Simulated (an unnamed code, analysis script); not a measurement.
**NaNiTe2: energy and field at fixed moment, checked by hand**

Runs at fixed total moment give both an energy and the field that holds the moment. Check by hand that one is the integral of the other for NaNiTe2, and predict a withheld energy.

Calculated with the unnamed code; PBEsol with U = 6 eV on Ni d (ortho-atomic projectors), PAW set soft_1 (files made for PBE).

## Step 1: The structure

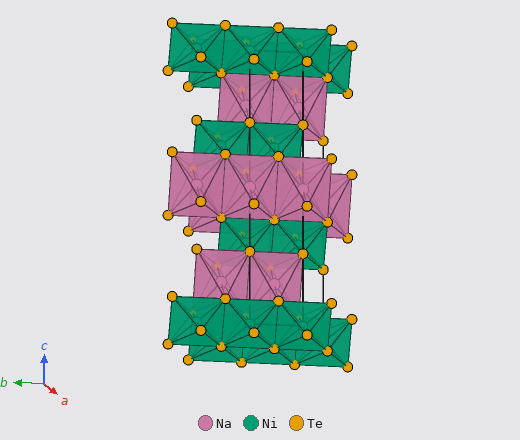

The cell as given, from a free direction (sodium pink, nickel teal, tellurium orange). 1×2×1 cells are drawn. This picture shows the conventional cell, with its axes. Some periodic images of atoms are drawn too.

The cell was made by swapping elements in a known structure type, so the compound is hypothetical in this form.

## Step 2: One of the runs

input.yaml reads:

```yaml
crystal:
  lattice:
    - [1.847861, 1.066863, 6.635427]
    - [-1.847861, 1.066863, 6.635427]
    - [0.0, -2.133726, 6.635427]
  atoms:
    - { symbol: Na, position: [0.5, 0.5, 0.5] }
    - { symbol: Ni, position: [0.0, 0.0, 0.0], spin: 0.214 }
    - { symbol: Te, position: [0.26437887, 0.26437887, 0.26437887] }
    - { symbol: Te, position: [0.73562113, 0.73562113, 0.73562113] }
magnetization:
  spin_polarized: true
  initial_magnetization: 0.214
  spin_locking: { lock_magnetization: hard }
kpoints:
  mp_grid: { grid: [12, 12, 12] }
hamiltonian:
  xc: pbesol
  hubbard:
    projectors: ortho-atomic
    sites: [{ species: Ni, l: d, u_eff: 6.0 }]
  pseudopotentials: { kind: paw, paw: { folder: soft_1 }, xc_functional: pbe }
scf:
  occupations: { method: fermi_dirac, width: 0.05 }
  max_iter: 120
  convergence: { dr2_threshold: 1.0e-08 }
basis:
  ecutwfc: 420.0
```

On the command line:

```
$ dft run input.yaml --threads 1 --pin off --max-ram 2560MiB --backend cpu --events-out ev --progress --plain --runs-dir out
```

Numbers of over 12 decimals in the logs are rounded to 6 here.

Log:

```text
[...]
E_vhub       = -22.760078  (the Hubbard potential's part of the band-sum identity)
  E_paw        = -11102.668159  (= ΣΔE_a)
  E_vpaw       = -1504.508127  (= ΣTr[D̂ρ^β])
  E_aug_tail   = 0.001089  (compensation charges beyond the density's cutoff)
  E_ewald      = -6325.297249
  E_core_change = 1.001606  (= ΣΔE_core)
  E_smearing   = -0.019258  (= −TS)
  E_closure    = -0.000000  (closes the sum)
  Σ components = -21082.587472   (vs F -21082.587472, Δ=0.00e0)
Occupation matrices written to <dir>
[key lines of the parts left out:]
SCF converged after 14 iterations
Magnetization: 0.2140 μB (29.6070 up, 29.3930 down)
Free energy (F): -21082.587472 eV
Fermi energy:    12.076995 (↑ 12.046523, ↓ 12.107468) eV
```

Wall time 2.8 min (1 thread of Arm Neoverse V1, shared host); peak memory 2 GiB.

## Step 3: The table

The runs differ in the fixed total moment M alone. Energies count from a run without spin. The field is B = (E_F↑ − E_F↓)/2μB.

| M (μB a cell) | E (meV a cell) | B (T) |
| --- | --- | --- |
| 0.214 | -3.55 | -526 |
| 0.429 | -11.82 | -754 |
| 0.643 | -20.88 | -640 |
| 0.857 | -25.40 | 28 |
| 1.071 | -17.38 | 1324 |
| 1.286 | ? | 3146 |
| 1.5 | 63.44 | 5916 |

Wanted: E at M = 1.286 μB.

## Step 4: The relation

Moving δN electrons from the down to the up channel costs (E_F↑ − E_F↓) δN and raises M by 2 μB δN, so dE/dM = (E_F↑ − E_F↓)/2μB = B, and one tesla is 0.05788 meV per μB. Between neighbours the trapezoid rule gives ΔE ≈ ½ (B₁ + B₂) ΔM × 0.05788:

| from M | to M | ΔE by the rule (meV) | ΔE of the runs (meV) |
| --- | --- | --- | --- |
| 0.214 | 0.429 | -7.96 | -8.28 |
| 0.429 | 0.643 | -8.63 | -9.06 |
| 0.643 | 0.857 | -3.79 | -4.52 |
| 0.857 | 1.071 | 8.38 | 8.02 |
| 1.071 | 1.286 | 27.82 | ? |
| 1.286 | 1.5 | 56.13 | ? |

So E(1.286) ≈ -17.38 + ½ × (1324 + 3146) × 0.215 × 0.05788 = 10.44 meV.

## Step 5: Where the field vanishes

B changes sign from negative to positive between 0.643 and 0.857 μB, a minimum of E. Linear interpolation puts B = 0 at M = 0.643 + 640 × 0.214 / 668 = 0.848 μB.

## Step 6: Results

```yaml
predicted_energy: 10.4 meV
computed_energy: 9.81 meV
moment_at_b_0_by_hand_and_by_a_free_run: 0.848 and 0.851 μB
```

**Reading.** The rule predicts 10.44 meV, and the run gave 9.813 meV; the trapezoid rule takes B as linear between the points. A free run settled at 0.851 μB, against 0.848 μB by hand. Only parallel starts were used; spin–orbit coupling and spin fluctuations are left out. Energies are free energies at a smearing of 0.05 eV, and with partly filled levels differences shift, at times strongly, as the smearing goes to zero.

[Logs and program files are shortened in this print: banners, set-up blocks, solver, clock and traceback lines can be left out without a mark of their own.]

[Logs are printed without paths, hosts, clocks, repeated set-up lines and the standing remarks that a program may print on its own settings, such as how far it seeks lower states.]

[Hosts, paths, dates, database ids (printed as entryN), source tags and the programs' standing remarks are cut or masked in the printed files.]
